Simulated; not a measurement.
# C₂H₉InO₂: single points with varied inputs, part 2 of 2

Gaussian basis; the settings change from run to run. The steps go on from the part before.

**6. PBE0-DH/ANO-RCC-VTZP**

Options: coordinates scaled by 0.92.

The input, in.yaml:

```yaml
crystal:
  periodic: [false, false, false]
  atoms:
    - {symbol: C, position_ang: [-1.689747, 1.149696, 0.393119]}
    - {symbol: In, position_ang: [-0.222823, -0.144327, 0.153015]}
    - {symbol: C, position_ang: [0.958018, -1.267809, 1.258367]}
    - {symbol: O, position_ang: [-0.163768, -0.801102, -1.644540]}
    - {symbol: O, position_ang: [1.283087, 0.936882, -1.045349]}
    - {symbol: H, position_ang: [-1.545153, 1.920428, -0.233441]}
    - {symbol: H, position_ang: [-2.569452, 0.718245, 0.173030]}
    - {symbol: H, position_ang: [-1.729186, 1.496200, 1.333534]}
    - {symbol: H, position_ang: [0.422358, -1.860080, 1.866458]}
    - {symbol: H, position_ang: [1.562835, -0.702195, 1.826024]}
    - {symbol: H, position_ang: [1.513871, -1.846226, 0.655590]}
    - {symbol: H, position_ang: [-0.891900, -0.688394, -2.128740]}
    - {symbol: H, position_ang: [0.925003, 0.336086, -1.641475]}
    - {symbol: H, position_ang: [2.134898, 0.725550, -0.939190]}
basis:
  gaussian: {orbitals: ANO-RCC-VTZP}
hamiltonian: {xc: {name: PBE0-DH}}
output: {forces: true}
```

Command:

```console
dft run in.yaml --threads 4 --pin off --events-out ev --progress --plain --max-ram 11315MiB
```

Output, shortened:

```text
Functional definition: PBE0-DH
  name "PBE0-DH"
  cite "Brémond & Adamo, J. Chem. Phys. 135, 024106 (2011) doi:10.1063/1.3604569"
  cite "Perdew, Burke & Ernzerhof, Phys. Rev. Lett. 77, 3865 (1996) doi:10.1103/PhysRevLett.77.3865"
[...]
1958 factors; integrals over basis functions are off by at most 1.1e-3 eV
[...]
mean field -166321.85002716 eV, -6112.2152514993 hartree, gradient 3.8e-6 eV, S^2 0.000000; 0 other end points of the search recorded, 0 dependent functions left out
22 core orbitals not correlated: weight in the atoms' cores, before any rotation towards them, 1.000 or more for the frozen orbitals, at most 0.000 for the correlated occupied ones
reference -166321.85006975 eV, -6112.2152530641 hartree; 21, 21 occupied and 271, 271 virtual orbitals, 1958 factors
second order -44.97017038 eV of doubles, -0.00000000 eV of singles
[...]
Atom 4 at     1.283087     0.936882    -1.045349 Å, force    -1.966635     4.405849     1.522668 eV/Å
Atom 5 at    -1.545153     1.920428    -0.233441 Å, force     0.442119     2.841264    -2.255514 eV/Å
Atom 6 at    -2.569452     0.718245     0.173030 Å, force    -3.249362    -1.464324    -0.773326 eV/Å
Atom 7 at    -1.729186     1.496200     1.333534 Å, force    -0.239946     1.319767     3.385303 eV/Å
Atom 8 at     0.422358    -1.860080     1.866458 Å, force    -1.837538    -2.192819     2.259058 eV/Å
Atom 9 at     1.562835    -0.702195     1.826024 Å, force     2.227926     1.967271     2.113775 eV/Å
Atom 10 at     1.513871    -1.846226     0.655590 Å, force     2.069714    -2.153268    -2.128029 eV/Å
Atom 11 at    -0.891900    -0.688394    -2.128740 Å, force    -4.039602     0.423570    -3.002291 eV/Å
Atom 12 at     0.925003     0.336086    -1.641475 Å, force    -1.312402    -2.211111    -2.828662 eV/Å
Atom 13 at     2.134898     0.725550    -0.939190 Å, force     4.868544    -0.929726     0.680236 eV/Å
Dipole moment:     0.085025     0.100209     0.100262 e Å
```

It took 84 s on 4 threads of Arm Neoverse V1, shared host; peak memory 1.9 GiB.

Largest force 5.059 eV/Å, dipole 0.79 D.

**7. r2SCAN0/STO-3G**

Set apart from the defaults: charge -1, multiplicity 2, the search for lower states set to light.

The input, in.yaml:

```yaml
crystal:
  periodic: [false, false, false]
  atoms:
    - {symbol: C, position_ang: [-1.836681, 1.249669, 0.427304]}
    - {symbol: In, position_ang: [-0.242199, -0.156877, 0.166321]}
    - {symbol: C, position_ang: [1.041324, -1.378053, 1.367790]}
    - {symbol: O, position_ang: [-0.178009, -0.870763, -1.787544]}
    - {symbol: O, position_ang: [1.394659, 1.018350, -1.136249]}
    - {symbol: H, position_ang: [-1.679514, 2.087422, -0.253740]}
    - {symbol: H, position_ang: [-2.792882, 0.780701, 0.188076]}
    - {symbol: H, position_ang: [-1.879550, 1.626304, 1.449493]}
    - {symbol: H, position_ang: [0.459085, -2.021827, 2.028758]}
    - {symbol: H, position_ang: [1.698734, -0.763256, 1.984809]}
    - {symbol: H, position_ang: [1.645512, -2.006768, 0.712597]}
    - {symbol: H, position_ang: [-0.969457, -0.748255, -2.313847]}
    - {symbol: H, position_ang: [1.005438, 0.365311, -1.784212]}
    - {symbol: H, position_ang: [2.320541, 0.788641, -1.020858]}
basis:
  gaussian: {orbitals: STO-3G}
total_charge: -1
magnetization: {spin_polarized: true, initial_magnetization: 1}
hamiltonian: {xc: {name: r2SCAN0}}
scf: {lower_state_search: light}
output: {forces: true}
```

Launched as before.

Output, shortened:

```text
Functional definition: r2SCAN0
  name "r2SCAN0"
  cite "Bursch, Neugebauer, Ehlert & Grimme, J. Chem. Phys. 156, 134105 (2022) doi:10.1063/5.0086040"
  cite "Furness, Kaplan, Ning, Perdew & Sun, J. Phys. Chem. Lett. 11, 8208 (2020) doi:10.1021/acs.jpclett.0c02405"
  cite "Furness, Kaplan, Ning, Perdew & Sun, J. Phys. Chem. Lett. 11, 9248 (2020) doi:10.1021/acs.jpclett.0c03077"
  parent r2scan
[...]
782 factors; integrals over basis functions are off by at most 4.1e-5 eV
[...]
mean field -160923.89728213 eV, -5913.8441469828 hartree, gradient 8.7e-5 eV, S^2 0.759282; 0 other end points of the search recorded, 0 dependent functions left out
[...]
reference -160923.89728874 eV, -5913.8441472261 hartree; 44, 43 occupied and 12, 13 virtual orbitals, 782 factors
Total energy: -160923.89728874 eV, -5913.8441472261 hartree
[...]
Atom 4 at     1.394659     1.018350    -1.136249 Å, force    -2.121985     3.109282    -0.254667 eV/Å
Atom 5 at    -1.679514     2.087422    -0.253740 Å, force    -0.451093     0.282208     0.153609 eV/Å
Atom 6 at    -2.792882     0.780701     0.188076 Å, force    -0.236451     0.412553     0.084764 eV/Å
Atom 7 at    -1.879550     1.626304     1.449493 Å, force    -0.252134     0.206704    -0.094574 eV/Å
Atom 8 at     0.459085    -2.021827     2.028758 Å, force     0.347214    -0.173053     0.137487 eV/Å
Atom 9 at     1.698734    -0.763256     1.984809 Å, force     0.341471    -0.462453     0.231823 eV/Å
Atom 10 at     1.645512    -2.006768     0.712597 Å, force     0.177818    -0.114248     0.272868 eV/Å
Atom 11 at    -0.969457    -0.748255    -2.313847 Å, force    -2.832103     0.894533    -1.131313 eV/Å
Atom 12 at     1.005438     0.365311    -1.784212 Å, force    -1.097966    -2.229091    -1.054854 eV/Å
Atom 13 at     2.320541     0.788641    -1.020858 Å, force     2.984647    -1.441718     0.040606 eV/Å
Dipole moment:     0.286311     0.151533    -0.233554 e Å
```

Wall time 4.9 s (4 threads of Arm Neoverse V1, shared host).

Largest force 5.072 eV/Å, ⟨S²⟩ 0.759.

**8. PBE/ANO-RCC-VTZP**

Options: charge +1, multiplicity 2, restricted open-shell orbitals, a grid of angular degree 11.

in.yaml, as its differences from that of step 7:

```diff
@@ -18,7 +18,6 @@
 basis:
-  gaussian: {orbitals: STO-3G}
-total_charge: -1
-magnetization: {spin_polarized: true, initial_magnetization: 1}
-hamiltonian: {xc: {name: r2SCAN0}}
-scf: {lower_state_search: light}
+  gaussian: {orbitals: ANO-RCC-VTZP, final_grid: {core_spheres: 5, valence_spheres: 4, degree: 11}}
+total_charge: 1
+magnetization: {spin_polarized: false, initial_magnetization: 1}
+hamiltonian: {xc: {name: PBE}}
 output: {forces: true}
```

Launched as before.

Output, shortened:

```text
Functional definition: PBE
  name "PBE"
  cite "Perdew, Burke & Ernzerhof, Phys. Rev. Lett. 77, 3865 (1996) doi:10.1103/PhysRevLett.77.3865"
  parent pbe
[...]
2007 factors; their error is unknown
[...]
mean field -166323.43486750 eV, -6112.2734933073 hartree, gradient 2.6e-5 eV, S^2 0.750000; 7 other end points of the search recorded, 0 dependent functions left out
[...]
reference -166323.43493165 eV, -6112.2734956648 hartree; 43, 42 occupied and 271, 272 virtual orbitals, 2007 factors
Total energy: -166323.43493165 eV, -6112.2734956648 hartree
Relativity: scalar
Atom 0 at    -1.836681     1.249669     0.427304 Å, force    -1.301721     0.989687     0.282366 eV/Å
Atom 1 at    -0.242199    -0.156877     0.166321 Å, force     0.374487    -0.000518    -0.483992 eV/Å
Atom 2 at     1.041324    -1.378053     1.367790 Å, force     0.841772    -0.780386     1.102689 eV/Å
[...]
Atom 4 at     1.394659     1.018350    -1.136249 Å, force    -0.889703    -0.133373     0.444690 eV/Å
Atom 5 at    -1.679514     2.087422    -0.253740 Å, force     0.505565    -0.036427    -0.293889 eV/Å
Atom 6 at    -2.792882     0.780701     0.188076 Å, force     0.071895    -0.544881    -0.110871 eV/Å
Atom 7 at    -1.879550     1.626304     1.449493 Å, force     0.352973    -0.137002     0.334535 eV/Å
Atom 8 at     0.459085    -2.021827     2.028758 Å, force    -0.420988     0.048959     0.034061 eV/Å
Atom 9 at     1.698734    -0.763256     1.984809 Å, force    -0.097824     0.419551    -0.061039 eV/Å
Atom 10 at     1.645512    -2.006768     0.712597 Å, force    -0.143581     0.054080    -0.564778 eV/Å
Atom 11 at    -0.969457    -0.748255    -2.313847 Å, force    -0.693070    -0.312295    -0.767211 eV/Å
Atom 12 at     1.005438     0.365311    -1.784212 Å, force     0.348809     0.155566    -0.633779 eV/Å
Atom 13 at     2.320541     0.788641    -1.020858 Å, force     0.743277    -0.058584     0.033391 eV/Å
Dipole moment:    -0.047791     0.035151     0.213918 e Å
```

Run time: 71 s. Hardware: 4 threads of Arm Neoverse V1, shared host; peak memory 1.4 GiB.

Largest force 1.659 eV/Å.

**9. The runs in one table**

| level | charge | multiplicity | geometry | functions | energy (eV) | time |
| --- | --- | --- | --- | --- | --- | --- |
| LC-wPBE/def2-SVP | 1 | 2 | relaxed | 127 | -11472.483 | 8.5 s |
| PBE/STO-3G | 1 | 2 | shaken | 56 | -160894.497 | 3.6 s |
| RPA/def2-TZVPP | 0 | 1 | relaxed | 300 | -11466.378 | 11 s |
| wPBEh/def2-mTZVPP | 0 | 1 | relaxed | 167 | -11485.646 | 14 s |
| PBE0-DH/ANO-RCC-VTZP | 0 | 1 | scaled | 314 | -166327.471 | 84 s |
| r2SCAN0/STO-3G | -1 | 2 | relaxed | 56 | -160923.897 | 4.9 s |
| PBE/ANO-RCC-VTZP | 1 | 2 | relaxed | 314 | -166323.435 | 71 s |

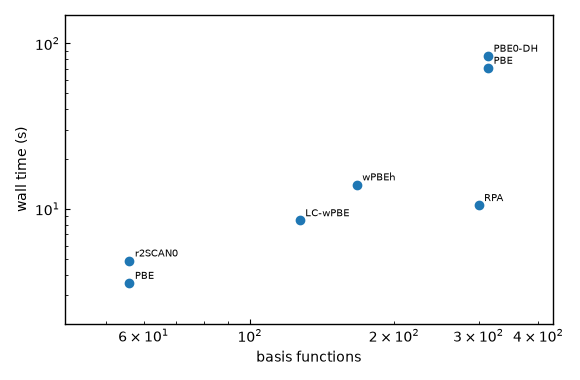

Wall time against the number of basis functions (shared host).

**10. Results**

What follows sums up all 2 parts.

| quantity | value |
| --- | --- |
| runs | 7 |
| quickest | PBE/STO-3G, 3.6 s |
| slowest | PBE0-DH/ANO-RCC-VTZP, 84 s |
| spread of total energies, same state and geometry | 19.3 eV |

In words: PBE0-DH/ANO-RCC-VTZP took 24 times as long as PBE/STO-3G. The jobs differ in tasks and options as well as level. The totals spread over 19 eV; they can't be compared across methods or bases. At the PBE0-D4/def2-TZVP geometry and in the same state, the sound runs without point charges leave forces up to 0.25 eV/Å (wPBEh/def2-mTZVPP), against 5.1 eV/Å where the atoms were moved.
